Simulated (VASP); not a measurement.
# MnSb: a set of VASP runs, part 2 of 3

Several runs on MnSb, each with its own level, job or cell. Left out of this account: 1 further run (ase bfgs: it ended without a result to show). The start is a cell from a database of measured crystal structures.

VASP 6.6.1, plane waves and PAW; the level of theory is named at each step.

Still holding for the runs below: The magnetic state follows from one typed start and may not be the lowest. The k-mesh is coarse for a metal.

So far, pressure (GPa): step 2 (reference run) -3.63.

The database entry behind the starting cell differs from later determinations by our own check (a about 0.5 % long), so it need not match the best structure at ambient conditions.

## (4) Relaxing cell and atoms (vdW-DF2, through ASE)

This step: vdW-DF2, spin-polarised from an antiferromagnetic start; plane waves and PAW (Sb, Mn_pv) (VASP 6.6.1).

Properties are meant for the cell that this level of theory prefers, so cell and atoms are relaxed first (ISIF = 3) until forces and stress are small; EDIFFG sets the threshold. vdW-DF2 was tuned for molecules and tends to expand solids.

Input file run.py:

```python
import numpy as np
from ase.calculators.vasp import Vasp
from ase import Atoms

atoms = Atoms(['Sb', 'Sb', 'Mn', 'Mn'],
              cell=[[4.15, 0.0, 0.0], [-2.075, 3.59400543, 0.0], [0.0, 0.0, 5.78]],
              scaled_positions=[[0.66666667, 0.33333333, 0.75], [0.33333333, 0.66666667, 0.25], [0.0, 0.0, 0.5], [0.0, 0.0, 0.0]],
              pbc=True)

calc = Vasp(
    pp='PBE',
    prec='Accurate',
    encut=400,
    ediff=1e-06,
    nelm=100,
    ismear=0,
    sigma=0.01,
    lreal=False,
    algo='Normal',
    gga='ML',
    aggac=0.0,
    luse_vdw=True,
    zab_vdw=-1.8867,
    lasph=True,
    ispin=2,
    lmaxmix=4,
    lorbit=11,
    lwave=False,
    lcharg=False,
    kpar=2,
    ibrion=2,
    nsw=60,
    isif=3,
    ediffg=-0.01,
    pp_version='64',
    setups={'Sb': '', 'Mn': '_pv'},
    kpts=(5, 5, 4),
    gamma=True,
    txt='vasp.out',
    magmom=[0.0, 0.0, 4.0, -4.0],
)
atoms.calc = calc

print("energy (eV):", round(atoms.get_potential_energy(), 6))
print("Fermi level (eV):", round(calc.get_fermi_level(), 4))
print("forces (eV/A):")
print(np.round(atoms.get_forces(), 4))
print("stress (GPa, Voigt, tension positive):", np.round(atoms.get_stress() * 160.21766, 3))
print("magnetic moment (muB):", round(atoms.get_magnetic_moment(), 3))
print("cell (A, degrees):", np.round(atoms.cell.cellpar(), 4))
print("volume (A^3):", round(atoms.get_volume(), 4))
print("positions:")
print(np.round(atoms.get_scaled_positions(), 5))
```

Potentials, in the order of the species: Sb and Mn_pv (PBE family, release 64).

Started as:

```sh
> export ASE_VASP_COMMAND="mpirun -np 2 vasp_std"
> python run.py
```

The program printed:

```text
energy (eV): -12.858605
Fermi level (eV): 7.3936
forces (eV/A):
[[-0.  0.  0.]
 [ 0. -0. -0.]
 [-0. -0.  0.]
 [-0.  0.  0.]]
stress (GPa, Voigt, tension positive): [-0.04  -0.04  -0.043  0.    -0.    -0.   ]
magnetic moment (muB): -0.0
cell (A, degrees): [  4.1772   4.1772   5.9267  90.      90.     120.    ]
volume (A^3): 89.5575
positions:
[[0.66667 0.33333 0.75   ]
 [0.33333 0.66667 0.25   ]
 [0.      0.      0.5    ]
 [0.      0.      0.     ]]
```

Elapsed: 5.4 min, on 2 MPI ranks of Intel Xeon Platinum 8375C at 2.90GHz (Ice Lake), shared host; peak memory 0.81 GiB.

ASE turned this into the INCAR:

```
AGGAC = 0.000000
ENCUT = 400.000000
SIGMA = 0.010000
ZAB_VDW = -1.886700
EDIFF = 1.00e-06
EDIFFG = -1.00e-02
ALGO = Normal
GGA = ML
PREC = Accurate
IBRION = 2
ISIF = 3
ISMEAR = 0
ISPIN = 2
KPAR = 2
LMAXMIX = 4
LORBIT = 11
NELM = 100
NSW = 60
MAGMOM = 2*0.0000 1*4.0000 1*-4.0000
LASPH = .TRUE.
LCHARG = .FALSE.
LUSE_VDW = .TRUE.
LWAVE = .FALSE.
LREAL = .FALSE.
```

The KPOINTS that ASE wrote:

```
KPOINTS created by Atomic Simulation Environment
0
Gamma
5 5 4
0 0 0
```

VASP's own log, vasp.out:

```text
[banner, memory and clock lines left out]
running    2 mpi-ranks, on    1 nodes
 distrk:  each k-point on    1 cores,    2 groups
 distr:  one band on    1 cores,    1 groups

 POSCAR found type information on POSCAR SbMn
 POSCAR found :  2 types and       4 ions
 [... a notice as in an earlier step ...]

 [... a notice as in an earlier step ...]

 LDA part: xc-table for (Slater+PW92), standard interpolation
 POSCAR, INCAR and KPOINTS ok, starting setup
 FFT: planning ... GRIDC
 FFT: planning ... GRID_SOFT
 FFT: planning ... GRID
 WAVECAR not read
 entering main loop
       N       E                     dE             d eps       ncg     rms          rms(c)
DAV:   1     0.277279569640E+03    0.27728E+03   -0.17448E+04  1600   0.135E+03
DAV:   2     0.350311110499E+01   -0.27378E+03   -0.26877E+03  1356   0.384E+02
DAV:   3    -0.134966003802E+02   -0.17000E+02   -0.16631E+02  1764   0.981E+01
DAV:   4    -0.139326671275E+02   -0.43607E+00   -0.42890E+00  1460   0.159E+01
DAV:   5    -0.139445800901E+02   -0.11913E-01   -0.11906E-01  1690   0.285E+00    0.135E+01
DAV:   6    -0.155310535971E+02   -0.15865E+01   -0.50261E+01  1746   0.585E+01    0.184E+01
DAV:   7    -0.127041570929E+02    0.28269E+01   -0.22763E+01  1740   0.422E+01    0.498E+00
DAV:   8    -0.128205484599E+02   -0.11639E+00   -0.72049E-01  1500   0.557E+00    0.208E+00
DAV:   9    -0.128269796365E+02   -0.64312E-02   -0.12688E-01  1606   0.302E+00    0.970E-01
DAV:  10    -0.128305736038E+02   -0.35940E-02   -0.12829E-02  1550   0.790E-01    0.475E-01
DAV:  11    -0.128326143251E+02   -0.20407E-02   -0.36459E-03  1458   0.457E-01    0.173E-01
DAV:  12    -0.128328173769E+02   -0.20305E-03   -0.10375E-03  1660   0.267E-01    0.800E-02
DAV:  13    -0.128328230027E+02   -0.56257E-05   -0.51050E-05  1558   0.505E-02    0.444E-02
DAV:  14    -0.128328475026E+02   -0.24500E-04   -0.66621E-05  1452   0.541E-02    0.933E-03
DAV:  15    -0.128328475731E+02   -0.70475E-07   -0.35952E-06  1434   0.161E-02
   1 F= -.12832848E+02 E0= -.12832705E+02  d E =-.128328E+02  mag=    -0.0000
 curvature:   0.00 expect dE= 0.000E+00 dE for cont linesearch  0.000E+00
 trial: gam= 0.00000 g(F)=  0.131E-43 g(S)=  0.520E-01 ort = 0.000E+00 (trialstep = 0.100E+01)
 search vector abs. value=  0.520E-01
 bond charge predicted
       N       E                     dE             d eps       ncg     rms          rms(c)
DAV:   1    -0.145335704977E+02   -0.17007E+01   -0.22740E+01  1564   0.588E+01    0.132E+01
DAV:   2    -0.162032937712E+02   -0.16697E+01   -0.59989E+01  1806   0.700E+01    0.181E+01
DAV:   3    -0.127962238886E+02    0.34071E+01   -0.18770E+01  1734   0.350E+01    0.311E+00
DAV:   4    -0.128656119436E+02   -0.69388E-01   -0.64516E-01  1622   0.478E+00    0.152E+00
DAV:   5    -0.128558266806E+02    0.97853E-02   -0.11612E-01  1600   0.212E+00    0.403E-01
DAV:   6    -0.128572517252E+02   -0.14250E-02   -0.10045E-02  1384   0.649E-01    0.268E-01
DAV:   7    -0.128575826484E+02   -0.33092E-03   -0.27046E-03  1618   0.281E-01    0.171E-01
DAV:   8    -0.128574899436E+02    0.92705E-04   -0.10214E-03  1804   0.329E-01    0.777E-02
DAV:   9    -0.128575388210E+02   -0.48877E-04   -0.36673E-04  1692   0.107E-01    0.807E-02
DAV:  10    -0.128575185797E+02    0.20241E-04   -0.24914E-04  1748   0.154E-01    0.133E-02
DAV:  11    -0.128575230377E+02   -0.44580E-05   -0.18995E-05  1408   0.279E-02    0.413E-03
DAV:  12    -0.128575240554E+02   -0.10177E-05   -0.10993E-06   756   0.851E-03    0.370E-03
DAV:  13    -0.128575237696E+02    0.28578E-06   -0.24242E-07   672   0.535E-03
   2 F= -.12857524E+02 E0= -.12857384E+02  d E =-.246762E-01  mag=    -0.0000
[...]
3 F= -.12857551E+02 E0= -.12857411E+02  d E =-.247032E-01  mag=     0.0000
[...]
4 F= -.12857545E+02 E0= -.12857405E+02  d E =-.246974E-01  mag=    -0.0000
[...]
5 F= -.12858183E+02 E0= -.12858045E+02  d E =-.637812E-03  mag=     0.0000
 trial-energy change:   -0.000638  1 .order   -0.000653   -0.000770   -0.000535
 step:   3.2440(harm=  3.2440)  dis= 0.00000  next Energy=   -12.858806 (dE=-0.126E-02)
 bond charge predicted
       N       E                     dE             d eps       ncg     rms          rms(c)
DAV:   1    -0.128721873915E+02   -0.14004E-01   -0.44462E-01  1336   0.593E+00    0.920E-01
DAV:   2    -0.128643449379E+02    0.78425E-02   -0.73254E-02  1740   0.264E+00    0.710E-01
DAV:   3    -0.128604633952E+02    0.38815E-02   -0.37945E-02  1758   0.186E+00    0.397E-01
DAV:   4    -0.128587296652E+02    0.17337E-02   -0.52892E-03  1784   0.580E-01    0.102E-01
DAV:   5    -0.128587431084E+02   -0.13443E-04   -0.35248E-04  1660   0.151E-01    0.371E-02
DAV:   6    -0.128587354162E+02    0.76922E-05   -0.50711E-05  1596   0.629E-02    0.153E-02
DAV:   7    -0.128587358131E+02   -0.39685E-06   -0.61461E-06  1256   0.230E-02
   6 F= -.12858736E+02 E0= -.12858605E+02  d E =-.119085E-02  mag=     0.0000
 curvature:  -1.62 expect dE=-0.310E-04 dE for cont linesearch -0.152E-06
 trial: gam= 0.03353 g(F)=  0.562E-44 g(S)=  0.191E-04 ort =-0.854E-05 (trialstep = 0.144E+01)
 search vector abs. value=  0.194E-04
 reached required accuracy - stopping structural energy minimisation
```

From OUTCAR (step 4):

```text
 Found     15 irreducible k-points:

   k-points           NKPTS =     15   k-points in BZ     NKDIM =     15   number of bands    NBANDS=     22

   NELECT =      36.0000    total number of electrons

 E-fermi :   7.3936

 spin component 1
 k-point     1 :       0.0000    0.0000    0.0000
  band No.  band energies     occupation
    ...
     12       4.9500      1.00000
     13       4.9861      1.00000
     14       4.9861      1.00000
     15       6.5204      1.00000
     16       6.5204      1.00000
     17       7.8836      0.00000
     18       7.8836      0.00000
     19       7.9501      0.00000
     20       7.9501      0.00000
     21       8.5751      0.00000
    ...

 k-point     2 :       0.2000    0.0000    0.0000
  band No.  band energies     occupation
    ...
     14       4.9411      1.00000
     15       5.6579      1.00000
     16       6.3741      1.00000
     17       6.3764      1.00000
     18       7.1688      1.00000
     19       7.9287      0.00000
     20       8.2678      0.00000
     21       8.6018      0.00000
     22       8.7909      0.00000

 k-point     3 :       0.4000    0.0000    0.0000
  band No.  band energies     occupation
    ...
     15       5.1057      1.00000
     16       5.6077      1.00000
     17       5.6962      1.00000
     18       6.9626      1.00000
     19       6.9758      1.00000
     20       8.0748      0.00000
     21       8.2078      0.00000
     22       8.2402      0.00000

 k-point     4 :       0.2000    0.2000    0.0000
  band No.  band energies     occupation
    ...
     14       5.1101      1.00000
     15       5.1120      1.00000
     16       5.4144      1.00000
     17       6.4597      1.00000
     18       6.7218      1.00000
     19       7.6640      0.00000
     20       8.0412      0.00000
     21       8.3375      0.00000
     22       9.0225      0.00000

Total vdW correction in eV:      6.6061614

  Total        0.0224335      0.0224335      0.0240726      0.0000000     -0.0000000      0.0000000
  in kB        0.4013341      0.4013341      0.4306563      0.0000000     -0.0000000      0.0000000
  external PRESSURE =       0.4111082 kB  Pullay stress =       0.0000000 kB

  energy-cutoff  :      400.00
  volume of cell :       89.56
      direct lattice vectors                 reciprocal lattice vectors
     4.177150592  0.000000000  0.000000000     0.239397641  0.138216293 -0.000000000
    -2.088575296  3.617518533  0.000000000     0.000000000  0.276432585 -0.000000000
     0.000000000  0.000000000  5.926673308     0.000000000 -0.000000000  0.168728720

 POSITION                                       TOTAL-FORCE (eV/Angst)
 -----------------------------------------------------------------------------------
      2.08858      1.20584      4.44500        -0.000000      0.000000      0.000000
     -0.00000      2.41168      1.48167         0.000000     -0.000000     -0.000000
      0.00000      0.00000      2.96334        -0.000000     -0.000000      0.000000
      0.00000      0.00000      0.00000        -0.000000      0.000000      0.000000
 -----------------------------------------------------------------------------------
    total drift:                               -0.000004      0.000002      0.000000

  FREE ENERGIE OF THE ION-ELECTRON SYSTEM (eV)
  ---------------------------------------------------
  free  energy   TOTEN  =       -12.8587358131 eV

  energy  without entropy=      -12.8584734796  energy(sigma->0) =      -12.85860465

Total vdW correction in eV:      6.6061479

 reached required accuracy - stopping structural energy minimisation

 total charge
# of ion       s       p       d       tot
------------------------------------------
    1        1.182   1.282   0.038   2.502
    2        1.182   1.282   0.038   2.502
    3        0.274   6.188   5.101  11.563
    4        0.274   6.188   5.101  11.563
--------------------------------------------------
tot          2.912  14.940  10.278  28.129

 magnetization (x)
# of ion       s       p       d       tot
------------------------------------------
    1        0.000   0.000   0.000   0.000
    2        0.000   0.000   0.000   0.000
    3        0.037   0.030   3.162   3.229
    4       -0.037  -0.030  -3.162  -3.229
--------------------------------------------------
tot          0.000   0.000  -0.000  -0.000

[... 5 parts as in an earlier step ...]

[... 6 further parts left out ...]
```

CONTCAR:

```
Sb Mn
   1.00000000000000
     4.1771505924203129    0.0000000000000000    0.0000000000000000
    -2.0885752962101565    3.6175185328467516    0.0000000000000000
     0.0000000000000000    0.0000000000000000    5.9266733077080271
  Sb              Mn
     2     2
Direct
     0.6666666699999979    0.3333333300000021    0.7500000000000000
     0.3333333300000021    0.6666666699999979    0.2500000000000000
     0.0000000000000000    0.0000000000000000    0.5000000000000000
     0.0000000000000000    0.0000000000000000    0.0000000000000000
```

The PAW data sets were made with PBE, which is usual practice but a small mismatch for other functionals. The run keeps the 24 symmetry operations of its start, so it cannot find a distortion of lower symmetry.

The steps of the relaxation:

```
step  energy less that of the first step (eV)  largest force (eV/Å)  pressure (GPa)  volume (Å³)
   1                                   0.0000                0.0000            2.17        86.21
   2                                  -0.0247                0.0000           -0.12        89.90
   3                                  -0.0247                0.0000           -0.07        89.79
   4                                  -0.0247                0.0000           -0.02        89.72
   5                                  -0.0253                0.0000           -0.01        89.67
   6                                  -0.0259                0.0000            0.04        89.56
```

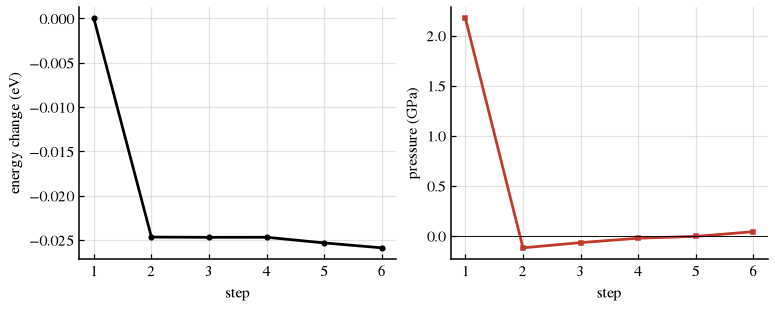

Energy and pressure along the relaxation.

```
conventional cell, symmetrised  before  after  change
                         a (Å)   4.150  4.177  +0.7 %
                         b (Å)   4.150  4.177  +0.7 %
                         c (Å)   5.780  5.927  +2.5 %
              volume (Å³/atom)   21.55  22.39  +3.9 %
```

Final coordinates:

```
Sb Mn
1.0
     4.17715    0.00000    0.00000
    -2.08858    3.61752    0.00000
     0.00000    0.00000    5.92667
Sb Mn
2 2
Cartesian
  2.0886 1.2058 4.4450
  0.0000 2.4117 1.4817
  0.0000 0.0000 2.9633
  0.0000 0.0000 0.0000
```

This step gave:

```
bands                           : 22
irreducible k-points            : 15
free energy (TOTEN)             : -12.86 eV
energy at zero smearing         : -12.86 eV
Fermi energy                    : 7.394 eV
pressure                        : 0.04111 GPa
SCF cycles over all ionic steps : 58
```

Spin moment in the PAW sphere by atom:

```
atom  spin moment in the PAW sphere (μB)
 Sb1                                0.00
 Sb2                                0.00
 Mn3                                3.23
 Mn4                               -3.23
```

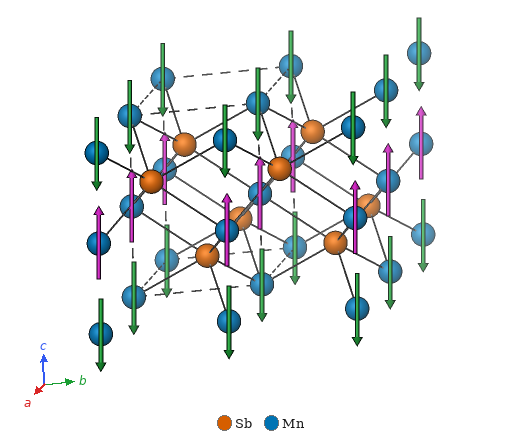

Spin moment in the PAW sphere as arrows, the longest 3.23 μB. Up and down stand for the sign. Arrows give size and sign along the axis of quantisation, drawn up and down the page. The two directions have two colours. Bonds to atoms that aren't drawn are left out. 2×2×1 cells are drawn. Some periodic images of atoms are drawn too.

It ends with forces that vanish by symmetry and a pressure of 0.04 GPa.

(Part 2 of 3 ends here.)

[Lines on the potential files, build, host, timing and source positions are cut from VASP's logs without a mark.]

[Logs are printed without paths, hosts, clocks, repeated set-up lines and the standing remarks that a program may print on its own settings, such as how far it seeks lower states.]

[Hosts, paths, dates, database ids (printed as entryN), source tags and the programs' standing remarks are cut or masked in the printed files.]

[A measured line is paired with the nearest computed mode of its activity, which favours agreement.]

[In band tables of VASP the shares of atoms and orbitals are scaled to a sum of 1 inside the atoms' spheres.]
